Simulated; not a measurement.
# Re: energy landscapes, part 2 of 3

The task, for Re: disturb the structure and relax it again and break the symmetry and see whether a relaxation comes back.

DFT PBEsol, scalar-relativistic, plane waves, PAW.

## 6. Relaxing from there

Contents of input.yaml:

```yaml
crystal:
  lattice:
    - [2.8129202483, 0.056211087, 0.0599606126]
    - [-1.3577798949, 2.2873793556, -0.0665360006]
    - [0.1937409436, -0.1363891287, 8.9317475876]
  atoms:
    - { symbol: Re, position: [0.3307992224, 0.6691887972, 0.1254733349] }
    - { symbol: Re, position: [0.3382678751, 0.672651093, 0.6243461567] }
    - { symbol: Re, position: [0.6650627633, 0.3325552171, 0.3761354363] }
    - { symbol: Re, position: [0.6658701391, 0.3256048927, 0.8740450721] }
basis:
  ecutwfc: 420
kpoints:
  mp_grid: { grid: [15, 15, 4] }
hamiltonian:
  xc: pbesol
scf:
  occupations: { method: gaussian, width: 0.15 }
output:
  forces: true
  stress: true
  eigenvalues: true
  write_density: true
  write_potential: true
  elf: true
  volumetric_format: npy
relax:
  adjacent_minimum: "off"
  f_tol: 0.01
  max_steps: 80
  cell: { stress_tol: 0.1 }
```

Started as:

```console
$ dft run input.yaml --threads 1 --pin off --max-ram 2560MiB --backend cpu --events-out ev --progress --plain --runs-dir out
```

Log:

```text
Warning: RAYON_NUM_THREADS=1 ignored (pool sized by the plan → 1); use --threads N
Engine: dft, aarch64-unknown-linux-gnu
Pseudopotentials: kind: paw
Pseudopotential: Re, paw, valence charge 15, recommended cutoff 420 eV (normal), Re.paw
Functional definition: PBEsol
  exchange = pbesol_x
  correlation = pbesol_c
Crystal: 4 atoms, lattice volume = 58.109 Å³
Basis set: ecut = 420 eV, 1151 PW (Γ), exchange–correlation on 40×36×120 points (8 copies of the dense FFT grid, shifted against one another)
Bands: 36, of which v1, the nominal top of the filled ones, is band 30 counted from 1 (29 counted from 0)
Symmetry: 1 space group operations
Space group: P1 (ITA 1), of the structure as read, at distance tolerance 3.9e-5 Å
k-points: 451 of 900 (time reversal used)
Non-local potential: Re, projectors of the file, l = 0: 3, l = 1: 2, l = 2: 2, l = 3: 1
PAW form: soft (Blöchl's): semilocal exchange-correlation on the pseudo side does not see the compensation charge
PAW frozen core: Re, regenerated for the run's functional, and the local potential with it (the file was generated under x = pbe(κ = 0.804, μ = 0.2195149727645171), c = pbe(β = 0.06672455060314922))
PAW one-centre angular grid: Re, 590 points (default); XC on 64 Gauss nodes
Initial density: superposition of atomic densities (neutral atoms: chi_scale 0, normalization atom), corrected by the library's trained network
Initial wavefunctions: pseudopotential atomic-orbital guess
Functional: x = pbesol(κ = 0.804, μ = 0.12345679012345678), c = pbesol(β = 0.046)
SCF iter   1: F=—  HF=-42948.749177 eV  |F-HF|=—  |Δ(HF+E_count)|=         —  Δρ=8.54e-3  dr2=1.83e-2  ethr=1.77e-3  ⟨swp⟩=5.0  Hψ=54934  notcnv=0
preconditioner: auto → Kerker (q_TF=auto, 2.743 Å⁻¹)  [metal: Δε(μ)=0.001 eV  Ē_g=5.605 eV  σ=0.150 eV  W_gap=0.00  n_scr=18 (ndim 8)  ℏωp=25.8 eV  f_vac=0.000  D(μ)=3.65/eV (n_scr^D=44)]
SCF iter   2: F=—  HF=-42948.751511 eV  |F-HF|=—  |Δ(HF+E_count)|=   2.33e-3  Δρ=4.97e-3  dr2=6.50e-3  ethr=3.06e-5  ⟨swp⟩=1.8  Hψ=21525  notcnv=0
SCF iter   3: F=—  HF=-42948.752293 eV  |F-HF|=—  |Δ(HF+E_count)|=   7.82e-4  Δρ=3.47e-4  dr2=3.90e-5  ethr=1.08e-5  ⟨swp⟩=1.0  Hψ=15784  notcnv=0
SCF iter   4: F=—  HF=-42948.752208 eV  |F-HF|=—  |Δ(HF+E_count)|=   8.56e-5  Δρ=6.22e-5  dr2=1.77e-6  ethr=6.49e-8  ⟨swp⟩=2.0  Hψ=22041  notcnv=0
iter 5 did not close the SCF: its close was put off for the readings that it lacked (scf_convergence_deferred on its scf_iter line)
SCF iter   5: F=-42948.752208 eV  HF=-42948.752208 eV  |F-HF|=2.37e-8  |Δ(HF+E_count)|=   8.34e-9  Δρ=1.28e-5  dr2=6.33e-8  ethr=2.95e-9  ⟨swp⟩=1.4  Hψ=17357  notcnv=0
SCF iter   6: F=-42948.752208 eV  HF=-42948.752208 eV  |F-HF|=1.35e-9  |Δ(HF+E_count)|=   6.97e-9  Δρ=1.31e-6  dr2=1.87e-9  ethr=1.05e-10  ⟨swp⟩=7.1  Hψ=96945  notcnv=0
SCF 1 converged in 6 iterations: F = -42948.752208 eV  dr2 = 1.87e-9
relax step   1: F+E_penalty+E_count = -42948.75220755 eV  Δ(F+E_penalty+E_count) = +0.000e0 eV  max|allowed force component| = 2.956e-1 eV/Å  Δτ_max = 0.0000 Å  P = +2.600 GPa  Ω = 58.109 Å³  (6 SCF iters, dr2 threshold 1.00e-7 eV, accepted)
Crystal: 4 atoms, lattice volume = 58.347 Å³
Initial density: handed on by an earlier stage of this run
Initial wavefunctions: those handed on with the density
iter 1 solved again at ethr=2.02e-4 eV; its pass at ethr=3.10e-3 eV (dr2=1.21e-1 eV) is discarded
SCF iter   1: F=—  HF=-42949.025852 eV  |F-HF|=—  |Δ(HF+E_count)|=         —  Δρ=1.29e-2  dr2=1.23e-1  ethr=2.02e-4  ⟨swp⟩=1.0  Hψ=83434  notcnv=0
preconditioner: auto → Kerker (q_TF=auto, 2.741 Å⁻¹)  [metal: Δε(μ)=0.003 eV  Ē_g=5.587 eV  σ=0.150 eV  W_gap=0.01  n_scr=24 (ndim 8)  ℏωp=25.7 eV  f_vac=0.000  D(μ)=3.23/eV (n_scr^D=38)]
SCF iter   2: F=—  HF=-42949.009300 eV  |F-HF|=—  |Δ(HF+E_count)|=   1.66e-2  Δρ=7.29e-3  dr2=4.30e-2  ethr=2.02e-4  ⟨swp⟩=1.0  Hψ=16236  notcnv=0
SCF iter   3: F=—  HF=-42949.000825 eV  |F-HF|=—  |Δ(HF+E_count)|=   8.48e-3  Δρ=7.97e-4  dr2=3.08e-4  ethr=7.16e-5  ⟨swp⟩=2.1  Hψ=21874  notcnv=0
SCF iter   4: F=—  HF=-42949.000672 eV  |F-HF|=—  |Δ(HF+E_count)|=   1.53e-4  Δρ=7.65e-5  dr2=4.43e-6  ethr=5.13e-7  ⟨swp⟩=2.5  Hψ=27106  notcnv=0
iter 5 did not close the SCF: its close was put off for the readings that it lacked (scf_convergence_deferred on its scf_iter line)
SCF iter   5: F=-42949.000671 eV  HF=-42949.000672 eV  |F-HF|=2.42e-7  |Δ(HF+E_count)|=   4.26e-8  Δρ=1.83e-5  dr2=3.25e-7  ethr=7.38e-9  ⟨swp⟩=1.2  Hψ=16828  notcnv=0
SCF iter   6: F=-42949.000671 eV  HF=-42949.000672 eV  |F-HF|=4.11e-9  |Δ(HF+E_count)|=   3.47e-8  Δρ=3.11e-6  dr2=6.67e-9  ethr=5.41e-10  ⟨swp⟩=6.3  Hψ=96497  notcnv=0
SCF 2 converged in 6 iterations: F = -42949.000671 eV  dr2 = 6.67e-9
relax step   2: F+E_penalty+E_count = -42949.00067150 eV  Δ(F+E_penalty+E_count) = -2.485e-1 eV  max|allowed force component| = 1.644e-1 eV/Å  Δτ_max = 0.0306 Å  P = -0.728 GPa  Ω = 58.347 Å³  energy of the carried Pulay correction = -2.308e-4 eV  (6 SCF iters, dr2 threshold 4.00e-7 eV, accepted)
Crystal: 4 atoms, lattice volume = 57.644 Å³
iter 1 solved again at ethr=2.35e-5 eV; its pass at ethr=3.10e-3 eV (dr2=1.41e-2 eV) is discarded
SCF iter   1: F=—  HF=-42949.006036 eV  |F-HF|=—  |Δ(HF+E_count)|=         —  Δρ=3.19e-3  dr2=1.39e-2  ethr=2.35e-5  ⟨swp⟩=1.0  Hψ=69656  notcnv=0
preconditioner: auto → Kerker (q_TF=auto, 2.747 Å⁻¹)  [metal: Δε(μ)=0.030 eV  Ē_g=5.667 eV  σ=0.150 eV  W_gap=0.11  n_scr=24 (ndim 8)  ℏωp=25.9 eV  f_vac=0.000  D(μ)=2.99/eV (n_scr^D=38)]
SCF iter   2: F=—  HF=-42949.005117 eV  |F-HF|=—  |Δ(HF+E_count)|=   9.19e-4  Δρ=1.83e-3  dr2=5.01e-3  ethr=2.32e-5  ⟨swp⟩=1.0  Hψ=16236  notcnv=0
SCF iter   3: F=—  HF=-42949.004608 eV  |F-HF|=—  |Δ(HF+E_count)|=   5.09e-4  Δρ=1.90e-4  dr2=2.37e-5  ethr=8.35e-6  ⟨swp⟩=1.1  Hψ=16368  notcnv=0
SCF iter   4: F=—  HF=-42949.004509 eV  |F-HF|=—  |Δ(HF+E_count)|=   9.93e-5  Δρ=2.76e-5  dr2=9.73e-7  ethr=3.95e-8  ⟨swp⟩=2.0  Hψ=22515  notcnv=0
iter 5 did not close the SCF: its close was put off for the readings that it lacked (scf_convergence_deferred on its scf_iter line)
SCF iter   5: F=-42949.004509 eV  HF=-42949.004509 eV  |F-HF|=2.80e-8  |Δ(HF+E_count)|=   9.52e-8  Δρ=7.52e-6  dr2=4.29e-8  ethr=1.62e-9  ⟨swp⟩=2.2  Hψ=22699  notcnv=0
SCF iter   6: F=-42949.004509 eV  HF=-42949.004509 eV  |F-HF|=4.22e-10  |Δ(HF+E_count)|=   8.27e-9  Δρ=1.43e-6  dr2=9.50e-10  ethr=7.15e-11  ⟨swp⟩=5.5  Hψ=90632  notcnv=0
SCF 3 converged in 6 iterations: F = -42949.004509 eV  dr2 = 9.50e-10
  Residual-converged pass: ⟨swp⟩=1.0  Hψ=18044  notcnv=0  max |occ|·‖R‖ = 7.1e-9 eV (tolerance 1.0e-8 eV)  dr2=9.50e-10  dr2_onsite=1.55e-11  max |Δocc| = 4.9e-12
relax step   3: F+E_penalty+E_count = -42949.00450911 eV  Δ(F+E_penalty+E_count) = -3.838e-3 eV  max|allowed force component| = 1.655e-3 eV/Å  Δτ_max = 0.0182 Å  P = +4.022 GPa  Ω = 57.644 Å³  energy of the carried Pulay correction = +4.522e-4 eV  (6 SCF iters, dr2 threshold 4.00e-7 eV, accepted)
Crystal: 4 atoms, lattice volume = 58.220 Å³
iter 1 solved again at ethr=7.69e-8 eV; its pass at ethr=3.10e-3 eV (dr2=4.62e-5 eV) is discarded
SCF iter   1: F=—  HF=-42949.011264 eV  |F-HF|=—  |Δ(HF+E_count)|=         —  Δρ=3.81e-4  dr2=5.12e-5  ethr=7.69e-8  ⟨swp⟩=3.1  Hψ=83326  notcnv=0
preconditioner: auto → Kerker (q_TF=auto, 2.742 Å⁻¹)  [metal: Δε(μ)=0.032 eV  Ē_g=5.599 eV  σ=0.150 eV  W_gap=0.12  n_scr=24 (ndim 8)  ℏωp=25.8 eV  f_vac=0.000  D(μ)=3.00/eV (n_scr^D=38)]
SCF iter   2: F=—  HF=-42949.011185 eV  |F-HF|=—  |Δ(HF+E_count)|=   7.93e-5  Δρ=2.28e-4  dr2=1.94e-5  ethr=7.69e-8  ⟨swp⟩=1.0  Hψ=16236  notcnv=0
SCF iter   3: F=—  HF=-42949.011188 eV  |F-HF|=—  |Δ(HF+E_count)|=   2.95e-6  Δρ=2.34e-5  dr2=4.63e-7  ethr=3.23e-8  ⟨swp⟩=2.0  Hψ=22182  notcnv=0
iter 4 did not close the SCF: its close was put off for the readings that it lacked (scf_convergence_deferred on its scf_iter line)
SCF iter   4: F=-42949.011188 eV  HF=-42949.011188 eV  |F-HF|=1.14e-8  |Δ(HF+E_count)|=   7.52e-8  Δρ=5.26e-6  dr2=1.80e-8  ethr=7.72e-10  ⟨swp⟩=2.0  Hψ=22404  notcnv=0
iter 5 did not close the SCF: its close was put off for the readings that it lacked (scf_convergence_deferred on its scf_iter line)
SCF iter   5: F=-42949.011188 eV  HF=-42949.011188 eV  |F-HF|=4.95e-10  |Δ(HF+E_count)|=   6.16e-9  Δρ=1.13e-6  dr2=9.20e-10  ethr=2.99e-11  ⟨swp⟩=2.0  Hψ=23172  notcnv=0
SCF iter   6: F=-42949.011188 eV  HF=-42949.011188 eV  |F-HF|=2.18e-11  |Δ(HF+E_count)|=  2.91e-10  Δρ=2.58e-7  dr2=3.28e-11  ethr=1.53e-12  ⟨swp⟩=4.1  Hψ=80067  notcnv=0
SCF 4 converged in 6 iterations: F = -42949.011188 eV  dr2 = 3.28e-11
relax step   4: F+E_penalty+E_count = -42949.01118774 eV  Δ(F+E_penalty+E_count) = -6.679e-3 eV  max|allowed force component| = 4.228e-3 eV/Å  Δτ_max = 0.0006 Å  P = +0.027 GPa  Ω = 58.220 Å³  energy of the carried Pulay correction = -1.076e-4 eV  (6 SCF iters, dr2 threshold 4.00e-7 eV, accepted)
Basis set: ecut = 420 eV, 1151 PW (Γ), exchange–correlation on 40×40×120 points (8 copies of the dense FFT grid, shifted against one another)
Initial wavefunctions: pseudopotential atomic-orbital guess (no wavefunctions were taken with the density)
iter 1 solved again at ethr=1.79e-8 eV; its pass at ethr=3.10e-3 eV (dr2=1.08e-5 eV) is discarded
SCF iter   1: F=—  HF=-42949.011880 eV  |F-HF|=—  |Δ(HF+E_count)|=         —  Δρ=1.81e-4  dr2=1.97e-6  ethr=1.79e-8  ⟨swp⟩=3.7  Hψ=101852  notcnv=0
preconditioner: auto → Kerker (q_TF=auto, 2.742 Å⁻¹)  [metal: Δε(μ)=0.031 eV  Ē_g=5.599 eV  σ=0.150 eV  W_gap=0.12  n_scr=24 (ndim 8)  ℏωp=25.8 eV  f_vac=0.000  D(μ)=3.00/eV (n_scr^D=38)]
SCF iter   2: F=—  HF=-42949.011799 eV  |F-HF|=—  |Δ(HF+E_count)|=   8.09e-5  Δρ=9.46e-5  dr2=5.22e-7  ethr=3.28e-9  ⟨swp⟩=1.0  Hψ=16236  notcnv=0
SCF iter   3: F=—  HF=-42949.011799 eV  |F-HF|=—  |Δ(HF+E_count)|=   4.89e-7  Δρ=4.14e-6  dr2=3.11e-9  ethr=8.70e-10  ⟨swp⟩=2.7  Hψ=30420  notcnv=0
iter 4 did not close the SCF: its close was put off for the readings that it lacked (scf_convergence_deferred on its scf_iter line)
SCF iter   4: F=-42949.011799 eV  HF=-42949.011799 eV  |F-HF|=7.28e-12  |Δ(HF+E_count)|=  2.18e-11  Δρ=2.20e-7  dr2=7.77e-12  ethr=5.18e-12  ⟨swp⟩=2.1  Hψ=23269  notcnv=0
iter 5 did not close the SCF: its close was put off for the readings that it lacked (scf_convergence_deferred on its scf_iter line)
SCF iter   5: F=-42949.011799 eV  HF=-42949.011799 eV  |F-HF|=7.28e-12  |Δ(HF+E_count)|=    0.00e0  Δρ=5.49e-8  dr2=6.56e-13  ethr=1.00e-12  ⟨swp⟩=1.0  Hψ=16236  notcnv=0
iter 6 did not close the SCF: its close was put off for the readings that it lacked (scf_convergence_deferred on its scf_iter line)
SCF iter   6: F=-42949.011799 eV  HF=-42949.011799 eV  |F-HF|=7.28e-12  |Δ(HF+E_count)|=  7.28e-12  Δρ=7.59e-9  dr2=1.97e-14  ethr=1.00e-12  ⟨swp⟩=1.0  Hψ=16236  notcnv=0
iter 7 did not close the SCF: its close was put off for the readings that it lacked (scf_convergence_deferred on its scf_iter line)
SCF iter   7: F=-42949.011799 eV  HF=-42949.011799 eV  |F-HF|=1.46e-11  |Δ(HF+E_count)|=  1.46e-11  Δρ=7.78e-10  dr2=2.06e-16  ethr=1.00e-12  ⟨swp⟩=1.0  Hψ=16236  notcnv=0
SCF iter   8: F=-42949.011799 eV  HF=-42949.011799 eV  |F-HF|=1.46e-11  |Δ(HF+E_count)|=  1.46e-11  Δρ=1.20e-10  dr2=5.33e-18  ethr=1.00e-12  ⟨swp⟩=1.9  Hψ=37578  notcnv=0
SCF 5 converged in 8 iterations: F = -42949.011799 eV  dr2 = 5.33e-18
relax step   5: F+E_penalty+E_count = -42949.01179930 eV  Δ(F+E_penalty+E_count) = -6.116e-4 eV  max|allowed force component| = 4.220e-3 eV/Å  Δτ_max = 0.0000 Å  P = +0.038 GPa  Ω = 58.220 Å³  stress off target by 6.39e-2 GPa  SCF on the basis re-selected at this cell (its energy is not comparable with the rows above)  (8 SCF iters)
basis re-selected at this cell: Δ(F+E_penalty+E_count) = -6.116e-4 eV, ΔP = +0.011 GPa vs the last step (what re-selecting the basis moved, of the pressure what is left beyond the Pulay correction that the steps carried, after the strain that the cell walked since its last selection, with what the two solves' SCF thresholds leave and, on support functions, any second-order correction that the steps lacked; it is no measure of the basis error at this ecutwfc). The dense FFT grid was sized anew with the basis: this SCF ran on 20×20×60 points, the steps before it on 20×18×60, so part of this shift can come from that change (see relax.cell in the input reference). This SCF's stress stands 6.39e-2 GPa from its target on what of the cell is left free (relax.cell.stress_tol is 1.00e-1 GPa) and its largest allowed force component is 4.22e-3 eV/Å (relax.f_tol is 1.00e-2 eV/Å): within both
SCF converged after 8 iterations
Free energy (F): -42949.011799 eV
Harris-Foulkes:  -42949.011799 eV  (|F-HF|=1.46e-11)
Internal energy: -42948.978051 eV  (E = F + TS)
E sigma→0 (E₀):  -42948.994925 eV
Entropy (-TS):   -0.033749 eV (-8.437 meV/atom)
Fermi energy:    24.093339 eV
--- Per-component energies (eV) ---
  E_band       = -278.600096
  E_kinetic    = 2168.568035
  E_local      = -3002.850734  (includes V_loc(G=0)·N_el)
  E_nonlocal   = 202.960987
  E_hartree    = 1076.600806
  E_xc         = -1606.501121
  E_vxc        = -1218.109071  (∫ρ·V_xc dr)
  E_paw        = -34123.744706  (= ΣΔE_a)
  E_vpaw       = -582.370624  (= ΣTr[D̂ρ^β])
  E_aug_tail   = -0.000300  (compensation charges beyond the density's cutoff)
  E_ewald      = -7664.944063
  E_core_change = 0.933046  (= ΣΔE_core)
  E_smearing   = -0.033749  (= −TS)
  E_closure    = 0.000000  (closes the sum)
  Σ components = -42949.011799   (vs F -42949.011799, Δ=0.00e0)
--- Forces (eV/Å), atoms counted from 1 ---
  atom   1  Re     0.00097712     0.00099354     0.00370300
  atom   2  Re     0.00096629     0.00115225     0.00303650
  atom   3  Re    -0.00100021    -0.00147708    -0.00251947
  atom   4  Re    -0.00094320    -0.00066872    -0.00422003
  max |Σ_I F_I| component: 1.64e-10 eV/Å
--- Stress (GPa, compression-positive) ---
        0.028835      -0.019950      -0.004668
       -0.019950       0.031106       0.011850
       -0.004668       0.011850       0.053412
  P = ⅓ Tr σ = 0.0378 GPa (0.378 kbar)
--- Band table (eV; the first three rows and the last of 451) ---
  k-point 0: bands = ["-55.6351", "-55.5710", "-55.5706", "-55.5060", "-18.1774", "-17.5518", "-17.5492", "-17.0739", "-17.0735", "-16.9842", "-16.9840", "-16.9836", "-16.9834", "-16.8930", "-16.8928", "-16.8773", "14.1659", "16.5411", "16.5428", "17.3975", "21.6827", "21.6912", "22.3804", "22.3810", "22.3824", "22.3831", "22.4867", "22.5046", "22.5078", "23.3556", "23.3575", "24.3181", "24.3210", "24.7365", "26.7172", "26.7193"]
  k-point 1: bands = ["-55.6302", "-55.5955", "-55.5461", "-55.5110", "-18.1311", "-17.7954", "-17.2988", "-17.0671", "-17.0668", "-17.0184", "-17.0182", "-16.9492", "-16.9490", "-16.9304", "-16.8999", "-16.8998", "14.3561", "15.6930", "17.1512", "17.4090", "21.7776", "22.1100", "22.2598", "22.2620", "22.3743", "22.4159", "22.4188", "22.6314", "22.6332", "23.2376", "23.2394", "24.2104", "24.5812", "24.5842", "25.9816", "25.9841"]
  k-point 2: bands = ["-55.6163", "-55.6163", "-55.5251", "-55.5250", "-17.9980", "-17.9980", "-17.0799", "-17.0797", "-17.0476", "-17.0476", "-17.0473", "-17.0473", "-16.9197", "-16.9196", "-16.9195", "-16.9194", "14.8977", "14.8978", "17.3856", "17.3857", "22.0881", "22.0884", "22.2852", "22.2853", "22.2878", "22.2879", "22.9521", "22.9521", "22.9539", "22.9539", "23.0936", "23.0940", "25.2103", "25.2105", "25.2131", "25.2134"]
  k-point 450: bands = ["-55.5162", "-55.5033", "-55.4851", "-55.4722", "-18.0813", "-18.0116", "-17.9898", "-17.8148", "-17.5848", "-17.3577", "-17.3567", "-17.2536", "-17.2025", "-17.1628", "-17.1159", "-17.0824", "17.6410", "17.9127", "18.3479", "18.3740", "19.4400", "19.7892", "20.4205", "21.1184", "22.2562", "22.8847", "23.3910", "23.5690", "24.1684", "24.6599", "25.6606", "27.5065", "27.6278", "27.9421", "28.0643", "28.5685"]
--- Relaxed structure (4 steps of the walk, 4 accepted, 1 SCFs on fresh bases) ---
  F+E_penalty+E_count = -42949.01179930 eV   max|allowed force component| = 4.220e-3 eV/Å   (the final SCF, on the basis selected at the relaxed cell)
  cell:  # Å, volume = 58.2198 Å³
    - [2.7493171212105687, 0.00015551626491860059, 7.364236303993715e-5]
    - [-1.3745283143897682, 2.380852147221151, -0.0001408730015310944]
    - [4.096771188899506e-6, -0.0002198764106230433, 8.894049778119582]
  atoms:
    - { symbol: Re, position: [0.33327050724578783, 0.6666288978361052, 0.12495297802274717] }
    - { symbol: Re, position: [0.3332647303940614, 0.6666157339457421, 0.6249567741525152] }
    - { symbol: Re, position: [0.6667514804694515, 0.33341173678073655, 0.37504025788803713] }
    - { symbol: Re, position: [0.6667132817906992, 0.33334363143741597, 0.8750499899367005] }
```

Run time: 7.6 min. Hardware: 1 thread of Arm Neoverse V1, shared host; peak memory 0.85 GiB.

The steps of the relaxation:

| step | E - E(step 1) (eV/cell) | largest force component (eV/Å) | pressure (GPa) | volume (Å³) |
| --- | --- | --- | --- | --- |
| 1 | 0.0000 | 0.2956 | 2.60 | 58.11 |
| 2 | -0.2485 | 0.1644 | -0.73 | 58.35 |
| 3 | -0.2523 | 0.0017 | 4.02 | 57.64 |
| 4 | -0.2590 | 0.0042 | 0.03 | 58.22 |
| 5 | -0.2596 | 0.0042 | 0.04 | 58.22 |

Step 1 is the start. Step 5 repeats the geometry before it on a plane-wave basis chosen anew for that cell, so its energy need not be comparable with the rows above.

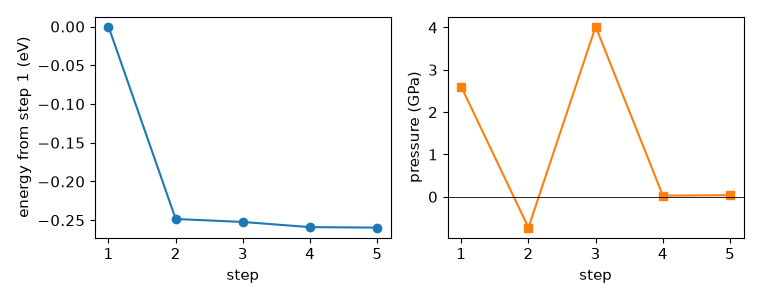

Energy and pressure along the relaxation.

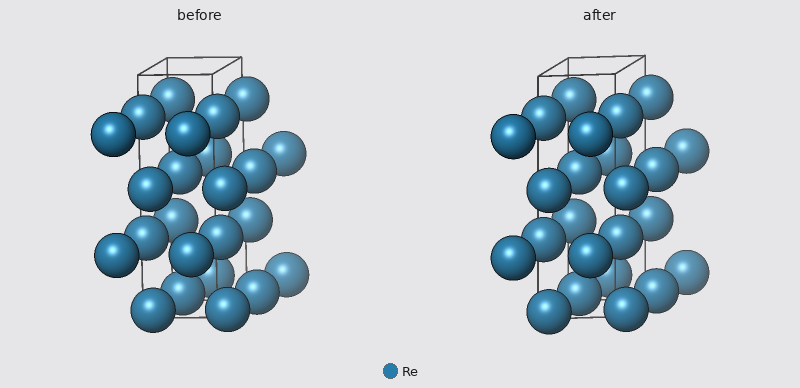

Before and after, at one scale.

|  | before | after | change |
| --- | --- | --- | --- |
| a (Å) | 2.814 | 2.749 | -2.3 % |
| b (Å) | 2.661 | 2.749 | +3.3 % |
| c (Å) | 8.935 | 8.894 | -0.5 % |
| α (°) | 92.82 | 90.00 | -3.0 % |
| β (°) | 87.55 | 90.00 | +2.8 % |
| γ (°) | 119.57 | 120.00 | +0.4 % |
| volume (Å³/atom) | 14.53 | 14.55 | +0.2 % |
| shortest distance (Å) | 2.652 | 2.731 | +3.0 % |
| space group (0.01 Å) | P1 | P6_3/mmc | changed |

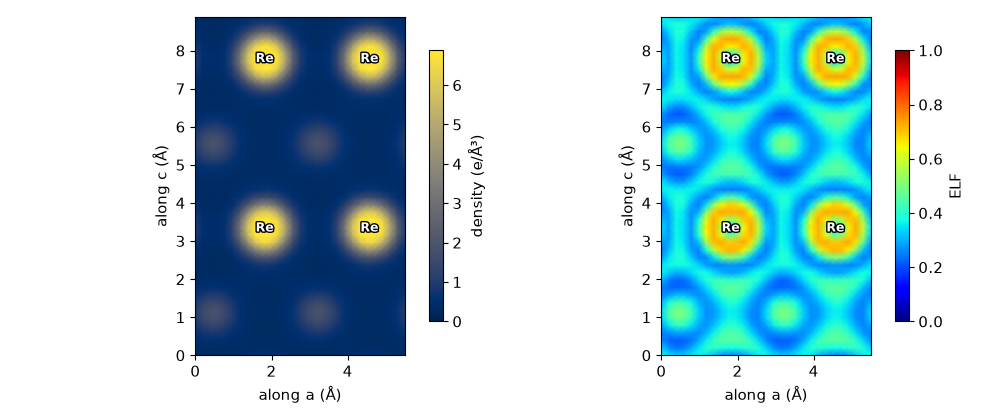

Density (left) and ELF (right) in a lattice plane of the grid's cell (edges 2.75 and 8.89 Å, at 0.333 of the third edge), which holds Re. Only atoms in the plane are labelled. Both are smooth fields of the valence electrons: close to the nuclei they are not physical.

The highest ELF values outside the cores: 0.49 between the atoms, 1.6 Å from Re.

## 7. The reference cell

Reference values: F = -21474.5058 eV; pressure 0.08 GPa; largest force 0.000 eV/Å; gap on the mesh none (metal). It was computed beforehand with the settings of the runs below.

## 8. The disturbance

All atoms moved at random, sigma 0.1 Å a component, cell strained at random, sigma 0.06. Displacements in the unstrained cell, with the mean shift removed:

```
atom  ux (Å)  uy (Å)  uz (Å)
 Re1   0.061  -0.092   0.112
 Re2  -0.061   0.092  -0.112
```

Strain (xx, yy, zz, yz, xz, xy; engineering shear): (-0.0754, 0.0150, 0.0117, -0.0320, 0.1365, 0.1173).

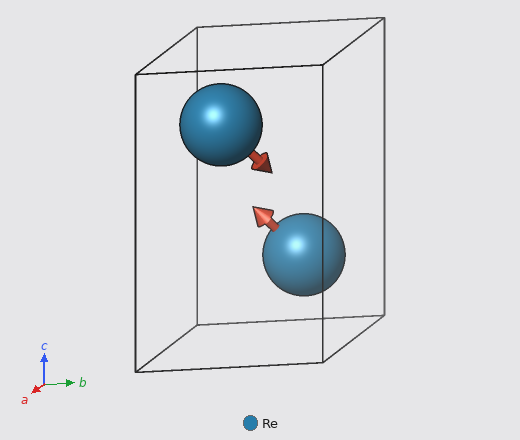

The displacements as arrows, enlarged. Each atom of the cell is drawn once.

[end of part 2 of 3]
